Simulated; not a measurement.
**CHN (singlet): from Hartree-Fock to the top rungs at distance C2–H3 = 2.847 Å, 6-31G**

Aim: climb from Hartree-Fock through coupled cluster and multireference methods for CHN (singlet) at one geometry and basis, and see what each rung misses.

The runs use an electronic-structure code, Gaussian basis; 6-31G, core rule «outside noble gas», up to 2 orbitals frozen.

To be run: UHF; CCSD(T) on RHF; CCSD(T) on UHF; BCCD(T) on RHF; CISD; CCSDT(Q) on RHF; CCSDT(Q) on UHF; CCSDTQ on RHF; CASSCF and MRCISD+Q, 2 electrons in 2 orbitals; CASSCF and NEVPT2, 2 electrons in 2 orbitals; CASSCF and MRCISD+Q, 10 electrons in 9 orbitals; CASSCF and NEVPT2, 10 electrons in 9 orbitals; Full CI.

16 further runs of the same task are left out: 13 that didn't finish, 3 set aside as unsound or not needed.

## Step 1: The system

The geometry derives from a PBE0/def2-TZVP stationary point (not a proven minimum). One bond is set to the value named and the two fragments are kept rigid.

3 atoms, charge 0, spin multiplicity 1.

Atoms are counted from 1 here; the program's logs count them from 0.

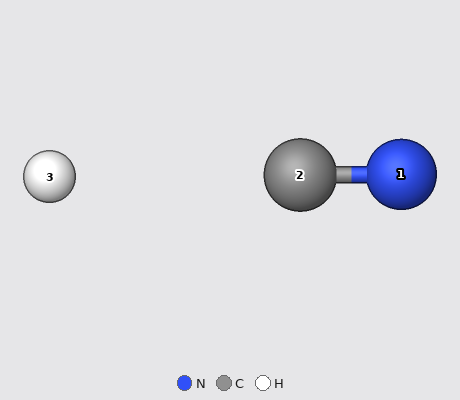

The structure; nitrogen blue, carbon grey, hydrogen white; atoms are numbered from 1 in the order of the file.

In the tables R marks a restricted determinant and U an unrestricted one; 'pair' is the active space of 2 electrons in 2 orbitals; 'valence' is the active space of 10 electrons in 9 orbitals; energies count from the table's Hartree-Fock row.

## Step 2: UHF

Input file in.yaml:

```yaml
crystal:
  periodic: [false, false, false]
  atoms:
    - {symbol: N, position_ang: [0.000000, 0.000000, -1.712737]}
    - {symbol: C, position_ang: [0.000000, 0.000000, -0.567131]}
    - {symbol: H, position_ang: [0.000000, 0.000000, 2.279869]}
basis:
  gaussian: {orbitals: 6-31G}
magnetization: {spin_polarized: true, initial_magnetization: 0}
hamiltonian: {xc: hf}
output: {orbitals: {seedname: orbitals}}
```

Launch:

```console
dft run in.yaml --threads 1 --pin off --events-out ev --progress --plain --max-ram 2393MiB
```

The program printed:

```text
Functional definition: HF
  name "HF"
  cite "Fock, Z. Phys. 61, 126 (1930) doi:10.1007/BF01340294"
  parent pbe
  exchange = exact_x
  correlation = 0
291 factors; integrals over basis functions are off by at most 1.9e-4 eV
mean field evaluation 1: about -2513.2072 eV, gradient 2.2e1 eV
mean field evaluation 2: about -2513.2199 eV, gradient 2.2e1 eV
mean field evaluation 4: about -2516.8645 eV, gradient 6.1e0 eV
mean field evaluation 8: about -2517.4777 eV, gradient 1.4e-1 eV
mean field evaluation 16: about -2517.4775 eV, gradient 2.5e-4 eV
mean field evaluation 32: about -2517.3953 eV, gradient 1.4e1 eV
mean field evaluation 64: about -2519.6244 eV, gradient 3.9e0 eV
mean field evaluation 96: about -2517.4451 eV, gradient 7.5e-1 eV
mean field -2521.38631966 eV, -92.6592381905 hartree, gradient 2.7e-5 eV, S^2 1.389872; 3 other end points of the search recorded, 0 dependent functions left out
reference -2521.38631966 eV, -92.6592381905 hartree; 7, 7 occupied and 13, 13 virtual orbitals, 291 factors
Total energy: -2521.38631966 eV, -92.6592381905 hartree
```

Wall time 0.27 s (1 thread of Arm Neoverse V1, shared host).

From the report: ⟨S²⟩ of the determinant 1.390 (pure singlet: 0.00). The determinant is far from a pure spin state, so its energy mixes those of several spin states (harmless only where they are near-degenerate, as at dissociation).

The unrestricted solution breaks the spin symmetry, so the restricted determinant is unstable here.

## Step 3: CCSD(T) on RHF

in.yaml, as its differences from that of step 2:

```diff
@@ -8,4 +8,3 @@
   gaussian: {orbitals: 6-31G}
-magnetization: {spin_polarized: true, initial_magnetization: 0}
-hamiltonian: {xc: hf}
-output: {orbitals: {seedname: orbitals}}
+magnetization: {spin_polarized: false}
+correlation: {method: ccsd_t, electrons: outside_noble_gas}
```

Launched as before.

The program printed, shortened:

```text
Functional definition: HF
  name "HF"
  cite "Fock, Z. Phys. 61, 126 (1930) doi:10.1007/BF01340294"
  parent pbe
[...]
291 factors; integrals over basis functions are off by at most 1.9e-4 eV
[...]
mean field -2517.47751398 eV, -92.5155922313 hartree, gradient 3.3e-6 eV, S^2 0.000000; 3 other end points of the search recorded, 0 dependent functions left out; unrestricted orbitals would lower it
determinant -2517.47751398 eV, -92.5155922313 hartree, with singles and doubles -2525.71413825 eV, -92.8182825903 hartree
determinant -2514.69451144 eV, -92.4133187743 hartree, with singles and doubles -2523.36541943 eV, -92.7319687656 hartree
[...]
unrestricted determinant -2521.38631966 eV, -92.6592381905 hartree, S^2 1.3899
2 core orbitals not correlated: weight in the atoms' cores, before any rotation towards them, 1.000 or more for the frozen orbitals, at most 0.000 for the correlated occupied ones
reference -2517.47751398 eV, -92.5155922313 hartree; 5, 5 occupied and 13, 13 virtual orbitals, 291 factors
second order -7.59230267 eV of doubles, -0.00000000 eV of singles
cycle   1  -6.80406561 eV  change   -8.1e-1 eV  update   1.6e-1
[...]
cycle  19  -8.81271820 eV  change    6.5e-6 eV  update   7.6e-7
perturbative correction -0.88152209 eV, -0.0323953393 hartree
WARN: the results are in doubt because among natural orbitals full CI differs from the method by +0.149 eV
Total energy: -2527.17175427 eV, -92.8718489910 hartree
In doubt: among natural orbitals full CI differs from the method by +0.149 eV
```

It took 0.66 s on 1 thread of Arm Neoverse V1, shared host.

From the report: correlation -9.6942 eV; T1 0.083; largest double amplitude 0.66. Mind the lines of doubt at the end of the log.

## Step 4: CCSD(T) on UHF

in.yaml, as its differences from that of step 3:

```diff
@@ -8,3 +8,3 @@
   gaussian: {orbitals: 6-31G}
-magnetization: {spin_polarized: false}
+magnetization: {spin_polarized: true, initial_magnetization: 0}
 correlation: {method: ccsd_t, electrons: outside_noble_gas}
```

The command is unchanged.

The program printed, shortened:

```text
Functional definition: HF
  name "HF"
  cite "Fock, Z. Phys. 61, 126 (1930) doi:10.1007/BF01340294"
  parent pbe
[...]
291 factors; integrals over basis functions are off by at most 1.9e-4 eV
[...]
mean field -2521.38631966 eV, -92.6592381905 hartree, gradient 2.4e-6 eV, S^2 1.389870; 11 other end points of the search recorded, 0 dependent functions left out
determinant -2521.38631966 eV, -92.6592381905 hartree, with singles and doubles -2526.54002978 eV, -92.8486335441 hartree
determinant -2520.10470079 eV, -92.6121395655 hartree, with singles and doubles -2524.46411531 eV, -92.7723450944 hartree
determinant -2517.47751398 eV, -92.5155922313 hartree, with singles and doubles -2525.71413831 eV, -92.8182825923 hartree
2 core orbitals not correlated: weight in the atoms' cores, before any rotation towards them, 1.000 or more for the frozen orbitals, at most 0.000 for the correlated occupied ones
reference -2521.38631966 eV, -92.6592381905 hartree; 5, 5 occupied and 13, 13 virtual orbitals, 291 factors
second order -4.18296427 eV of doubles, -0.00000000 eV of singles
cycle   1  -5.16380788 eV  change   -1.0e-2 eV  update   7.6e-3
[...]
cycle  16  -5.19074388 eV  change    2.1e-6 eV  update   1.2e-6
perturbative correction -0.16438659 eV, -0.0060410957 hartree
WARN: the results are in doubt because among natural orbitals full CI differs from the method by -0.134 eV
Total energy: -2526.74145013 eV, -92.8560356053 hartree
In doubt: among natural orbitals full CI differs from the method by -0.134 eV
```

Wall time 1.1 s (1 thread of Arm Neoverse V1, shared host).

From the report: ⟨S²⟩ of the determinant 1.390 (pure singlet: 0.00); correlation -5.3551 eV; T1 0.083; largest double amplitude 0.12. The determinant is far from a pure spin state, so its energy mixes those of several spin states (harmless only where they are near-degenerate, as at dissociation). The program marks this result as in doubt; its last lines say why.

## Step 5: BCCD(T) on RHF

in.yaml, as its differences from that of step 4:

```diff
@@ -8,3 +8,3 @@
   gaussian: {orbitals: 6-31G}
-magnetization: {spin_polarized: true, initial_magnetization: 0}
-correlation: {method: ccsd_t, electrons: outside_noble_gas}
+magnetization: {spin_polarized: false}
+correlation: {method: bccd_t, electrons: outside_noble_gas}
```

Launched as before.

The program printed, shortened:

```text
Functional definition: HF
  name "HF"
  cite "Fock, Z. Phys. 61, 126 (1930) doi:10.1007/BF01340294"
  parent pbe
[...]
291 factors; integrals over basis functions are off by at most 1.9e-4 eV
[...]
mean field -2517.47751398 eV, -92.5155922313 hartree, gradient 3.3e-6 eV, S^2 0.000000; 3 other end points of the search recorded, 0 dependent functions left out; unrestricted orbitals would lower it
determinant -2517.47751398 eV, -92.5155922313 hartree, with singles and doubles -2525.71413825 eV, -92.8182825903 hartree
determinant -2514.69451144 eV, -92.4133187743 hartree, with singles and doubles -2523.36541943 eV, -92.7319687656 hartree
[...]
unrestricted determinant -2521.38631966 eV, -92.6592381905 hartree, S^2 1.3899
2 core orbitals not correlated: weight in the atoms' cores, before any rotation towards them, 1.000 or more for the frozen orbitals, at most 0.000 for the correlated occupied ones
reference -2517.47751398 eV, -92.5155922313 hartree; 5, 5 occupied and 13, 13 virtual orbitals, 291 factors
second order -7.59230267 eV of doubles, -0.00000000 eV of singles
cycle   1  -6.91881303 eV  change   -9.2e-1 eV  update   1.6e-1
[...]
cycle  18  -8.76567804 eV  change    7.5e-6 eV  update   1.0e-6
perturbative correction -0.78623262 eV, -0.0288935159 hartree
WARN: these amplitudes may be one of several solutions (largest doubles amplitude 0.63, level shift 5.43 eV)
Total energy: -2527.02942464 eV, -92.8666184736 hartree
```

Run time: 0.76 s. Hardware: 1 thread of Arm Neoverse V1, shared host.

From the report: correlation -9.5519 eV; largest double amplitude 0.63. The report flags that the cluster equations may have other roots.

## Step 6: CISD

in.yaml, as its differences from that of step 5:

```diff
@@ -8,3 +8,2 @@
   gaussian: {orbitals: 6-31G}
-magnetization: {spin_polarized: false}
-correlation: {method: bccd_t, electrons: outside_noble_gas}
+correlation: {active_space: {ras: {orbitals: [5, 0, 13], electrons: 10, max_holes: 2, max_particles: 2}, fixed_orbitals: true}}
```

Same command.

The program printed:

```text
Functional definition: HF
  name "HF"
  cite "Fock, Z. Phys. 61, 126 (1930) doi:10.1007/BF01340294"
  parent pbe
  exchange = exact_x
  correlation = 0
291 factors; integrals over basis functions are off by at most 1.9e-4 eV
mean field evaluation 1: about -2513.2072 eV, gradient 3.2e1 eV
mean field evaluation 2: about -2513.2199 eV, gradient 3.2e1 eV
mean field evaluation 4: about -2516.8645 eV, gradient 8.6e0 eV
mean field evaluation 8: about -2517.4777 eV, gradient 2.0e-1 eV
mean field evaluation 16: about -2514.6959 eV, gradient 3.6e-2 eV
mean field evaluation 32: about -2515.2677 eV, gradient 5.8e0 eV
mean field -2517.47751398 eV, -92.5155922313 hartree, gradient 3.3e-6 eV, S^2 0.000000; 3 other end points of the search recorded, 0 dependent functions left out
reference -2517.47751398 eV, -92.5155922313 hartree; 7, 7 occupied and 13, 13 virtual orbitals, 291 factors
state -2524.72131306 eV, -92.7817969372 hartree
Total energy: -2524.72131306 eV, -92.7817969372 hartree
```

Run time: 0.67 s. Hardware: 1 thread of Arm Neoverse V1, shared host.

From the report: 1,764 determinants.

## Step 7: CCSDT(Q) on RHF

in.yaml, as its differences from that of step 6:

```diff
@@ -8,2 +8,3 @@
   gaussian: {orbitals: 6-31G}
-correlation: {active_space: {ras: {orbitals: [5, 0, 13], electrons: 10, max_holes: 2, max_particles: 2}, fixed_orbitals: true}}
+magnetization: {spin_polarized: false}
+correlation: {method: ccsdt_q, electrons: outside_noble_gas}
```

The command is unchanged.

The program printed, shortened:

```text
Functional definition: HF
  name "HF"
  cite "Fock, Z. Phys. 61, 126 (1930) doi:10.1007/BF01340294"
  parent pbe
[...]
452 factors; integrals over basis functions are off by at most 2.6e-8 eV
[...]
mean field -2517.47774592 eV, -92.5156007549 hartree, gradient 3.3e-6 eV, S^2 0.000000; 3 other end points of the search recorded, 0 dependent functions left out; unrestricted orbitals would lower it
determinant -2517.47774592 eV, -92.5156007549 hartree, with singles and doubles -2525.71434754 eV, -92.8182902813 hartree
determinant -2514.69471448 eV, -92.4133262358 hartree, with singles and doubles -2523.36562055 eV, -92.7319761565 hartree
[...]
unrestricted determinant -2521.38653442 eV, -92.6592460827 hartree, S^2 1.3899
2 core orbitals not correlated: weight in the atoms' cores, before any rotation towards them, 1.000 or more for the frozen orbitals, at most 0.000 for the correlated occupied ones
reference -2517.47774592 eV, -92.5156007549 hartree; 5, 5 occupied and 13, 13 virtual orbitals, 452 factors
second order -7.59234189 eV of doubles, -0.00000000 eV of singles
cycle   1  -6.80405998 eV  change   -8.1e-1 eV  update   1.6e-1
[...]
cycle  24  -9.38681160 eV  change   -1.1e-7 eV  update   8.4e-8
perturbative correction -0.11405722 eV, -0.0041915255 hartree
WARN: these amplitudes may be one of several solutions (largest doubles amplitude 0.77, level shift 5.43 eV)
Total energy: -2526.97861475 eV, -92.8647512443 hartree
```

It took 2 s on 1 thread of Arm Neoverse V1, shared host.

From the report: correlation -9.5009 eV; T1 0.090; largest double amplitude 0.77. The report flags that the cluster equations may have other roots.

## Step 8: CCSDT(Q) on UHF

in.yaml, as its differences from that of step 7:

```diff
@@ -8,3 +8,3 @@
   gaussian: {orbitals: 6-31G}
-magnetization: {spin_polarized: false}
+magnetization: {spin_polarized: true, initial_magnetization: 0}
 correlation: {method: ccsdt_q, electrons: outside_noble_gas}
```

Launched as before.

The program printed, shortened:

```text
Functional definition: HF
  name "HF"
  cite "Fock, Z. Phys. 61, 126 (1930) doi:10.1007/BF01340294"
  parent pbe
[...]
452 factors; integrals over basis functions are off by at most 2.6e-8 eV
[...]
mean field -2521.38653442 eV, -92.6592460827 hartree, gradient 2.5e-6 eV, S^2 1.389840; 11 other end points of the search recorded, 0 dependent functions left out
determinant -2521.38653442 eV, -92.6592460827 hartree, with singles and doubles -2526.54023639 eV, -92.8486411370 hartree
determinant -2520.10488280 eV, -92.6121462545 hartree, with singles and doubles -2524.46428974 eV, -92.7723515046 hartree
determinant -2517.47774592 eV, -92.5156007549 hartree, with singles and doubles -2525.71434595 eV, -92.8182902231 hartree
2 core orbitals not correlated: weight in the atoms' cores, before any rotation towards them, 1.000 or more for the frozen orbitals, at most 0.000 for the correlated occupied ones
reference -2521.38653442 eV, -92.6592460827 hartree; 5, 5 occupied and 13, 13 virtual orbitals, 452 factors
second order -4.18305331 eV of doubles, -0.00000000 eV of singles
cycle   1  -4.21455469 eV  change   -3.2e-2 eV  update   1.1e-1
[...]
cycle  36  -5.42139340 eV  change   -7.7e-7 eV  update   5.9e-7
perturbative correction -0.06115577 eV, -0.0022474331 hartree
Total energy: -2526.86908359 eV, -92.8607260484 hartree
```

It took 5.5 s on 1 thread of Arm Neoverse V1, shared host.

From the report: ⟨S²⟩ of the determinant 1.390 (pure singlet: 0.00); correlation -5.4825 eV; T1 0.086; largest double amplitude 0.19. The determinant is far from a pure spin state, so its energy mixes those of several spin states (harmless only where they are near-degenerate, as at dissociation).

## Step 9: CCSDTQ on RHF

in.yaml, as its differences from that of step 8:

```diff
@@ -8,3 +8,3 @@
   gaussian: {orbitals: 6-31G}
-magnetization: {spin_polarized: true, initial_magnetization: 0}
-correlation: {method: ccsdt_q, electrons: outside_noble_gas}
+magnetization: {spin_polarized: false}
+correlation: {method: ccsdtq, electrons: outside_noble_gas}
```

The command is unchanged.

The program printed, shortened:

```text
Functional definition: HF
  name "HF"
  cite "Fock, Z. Phys. 61, 126 (1930) doi:10.1007/BF01340294"
  parent pbe
[...]
452 factors; integrals over basis functions are off by at most 2.6e-8 eV
[...]
mean field -2517.47774592 eV, -92.5156007549 hartree, gradient 3.3e-6 eV, S^2 0.000000; 3 other end points of the search recorded, 0 dependent functions left out; unrestricted orbitals would lower it
determinant -2517.47774592 eV, -92.5156007549 hartree, with singles and doubles -2525.71434754 eV, -92.8182902813 hartree
determinant -2514.69471448 eV, -92.4133262358 hartree, with singles and doubles -2523.36562055 eV, -92.7319761565 hartree
[...]
unrestricted determinant -2521.38653442 eV, -92.6592460827 hartree, S^2 1.3899
2 core orbitals not correlated: weight in the atoms' cores, before any rotation towards them, 1.000 or more for the frozen orbitals, at most 0.000 for the correlated occupied ones
reference -2517.47774592 eV, -92.5156007549 hartree; 5, 5 occupied and 13, 13 virtual orbitals, 452 factors
second order -7.59234189 eV of doubles, -0.00000000 eV of singles
cycle   1  -6.80405937 eV  change   -8.1e-1 eV  update   1.6e-1
[...]
cycle  28  -9.42942570 eV  change   -2.9e-7 eV  update   5.4e-8
WARN: these amplitudes may be one of several solutions (largest doubles amplitude 0.77, level shift 5.43 eV)
Total energy: -2526.90717162 eV, -92.8621257579 hartree
```

Run time: 18 s. Hardware: 1 thread of Arm Neoverse V1, shared host.

From the report: correlation -9.4294 eV; T1 0.090; largest double amplitude 0.77. The report flags that the cluster equations may have other roots.

## Step 10: CASSCF and MRCISD+Q, 2 electrons in 2 orbitals

in.yaml, as its differences from that of step 9:

```diff
@@ -8,3 +8,2 @@
   gaussian: {orbitals: 6-31G}
-magnetization: {spin_polarized: false}
-correlation: {method: ccsdtq, electrons: outside_noble_gas}
+correlation: {method: fic_mrcisd_q, electrons: outside_noble_gas, active_space: {window: {electrons: 2, orbitals: 2}}}
```

Launched as before.

The program printed, shortened:

```text
Functional definition: HF
  name "HF"
  cite "Fock, Z. Phys. 61, 126 (1930) doi:10.1007/BF01340294"
  parent pbe
[...]
291 factors; integrals over basis functions are off by at most 1.9e-4 eV
[...]
mean field -2517.47751398 eV, -92.5155922313 hartree, gradient 3.3e-6 eV, S^2 0.000000; 3 other end points of the search recorded, 0 dependent functions left out; unrestricted orbitals would lower it
reference -2517.47751398 eV, -92.5155922313 hartree; 7, 7 occupied and 13, 13 virtual orbitals, 291 factors
state -2520.97700934 eV, -92.6441963137 hartree
contracted CI cycle   1: correlation 0.00000000 eV, 0.0000000000 hartree, residual 1.92e1 eV
contracted CI cycle   2: correlation -4.82982645 eV, -0.1774928481 hartree, residual 3.73e0 eV
contracted CI cycle   3: correlation -5.14094828 eV, -0.1889263646 hartree, residual 1.59e0 eV
contracted CI cycle   4: correlation -5.19616826 eV, -0.1909556613 hartree, residual 7.01e-1 eV
contracted CI cycle   5: correlation -5.21106032 eV, -0.1915029345 hartree, residual 3.46e-1 eV
contracted CI cycle   6: correlation -5.21475174 eV, -0.1916385919 hartree, residual 1.72e-1 eV
contracted CI cycle   7: correlation -5.21569381 eV, -0.1916732122 hartree, residual 9.50e-2 eV
contracted CI cycle   8: correlation -5.21589729 eV, -0.1916806900 hartree, residual 3.52e-2 eV
contracted CI cycle   9: correlation -5.21592080 eV, -0.1916815539 hartree, residual 1.09e-2 eV
contracted CI cycle  10: correlation -5.21592291 eV, -0.1916816315 hartree, residual 3.25e-3 eV
contracted CI cycle  11: correlation -5.21592310 eV, -0.1916816386 hartree, residual 8.88e-4 eV
contracted CI cycle  12: correlation -5.21592312 eV, -0.1916816391 hartree, residual 2.65e-4 eV
state -2520.97700934 eV, -92.6441963137 hartree; corrected -2526.80324393 eV, -92.8583064856 hartree
Total energy: -2526.80324393 eV, -92.8583064856 hartree
```

It took 0.36 s on 1 thread of Arm Neoverse V1, shared host.

From the report: 4 determinants; active occupations 1.31, 0.69.

## Step 11: CASSCF and NEVPT2, 2 electrons in 2 orbitals

in.yaml, as its differences from that of step 10:

```diff
@@ -8,2 +8,2 @@
   gaussian: {orbitals: 6-31G}
-correlation: {method: fic_mrcisd_q, electrons: outside_noble_gas, active_space: {window: {electrons: 2, orbitals: 2}}}
+correlation: {method: sc_nevpt2, electrons: outside_noble_gas, active_space: {window: {electrons: 2, orbitals: 2}}}
```

The command is unchanged.

The program printed:

```text
Functional definition: HF
  name "HF"
  cite "Fock, Z. Phys. 61, 126 (1930) doi:10.1007/BF01340294"
  parent pbe
  exchange = exact_x
  correlation = 0
291 factors; integrals over basis functions are off by at most 1.9e-4 eV
mean field evaluation 1: about -2513.2072 eV, gradient 3.2e1 eV
mean field evaluation 2: about -2513.2199 eV, gradient 3.2e1 eV
mean field evaluation 4: about -2516.8645 eV, gradient 8.6e0 eV
mean field evaluation 8: about -2517.4777 eV, gradient 2.0e-1 eV
mean field evaluation 16: about -2514.6959 eV, gradient 3.6e-2 eV
mean field evaluation 32: about -2515.2677 eV, gradient 5.8e0 eV
mean field -2517.47751398 eV, -92.5155922313 hartree, gradient 3.3e-6 eV, S^2 0.000000; 3 other end points of the search recorded, 0 dependent functions left out; unrestricted orbitals would lower it
reference -2517.47751398 eV, -92.5155922313 hartree; 7, 7 occupied and 13, 13 virtual orbitals, 291 factors
state -2520.97700934 eV, -92.6441963137 hartree
state -2520.97700934 eV, -92.6441963137 hartree; corrected -2526.49552479 eV, -92.8469980160 hartree
Total energy: -2526.49552479 eV, -92.8469980160 hartree
```

Run time: 0.21 s. Hardware: 1 thread of Arm Neoverse V1, shared host.

From the report: 4 determinants; active occupations 1.31, 0.69.

(Continued in part 2 of 2.)
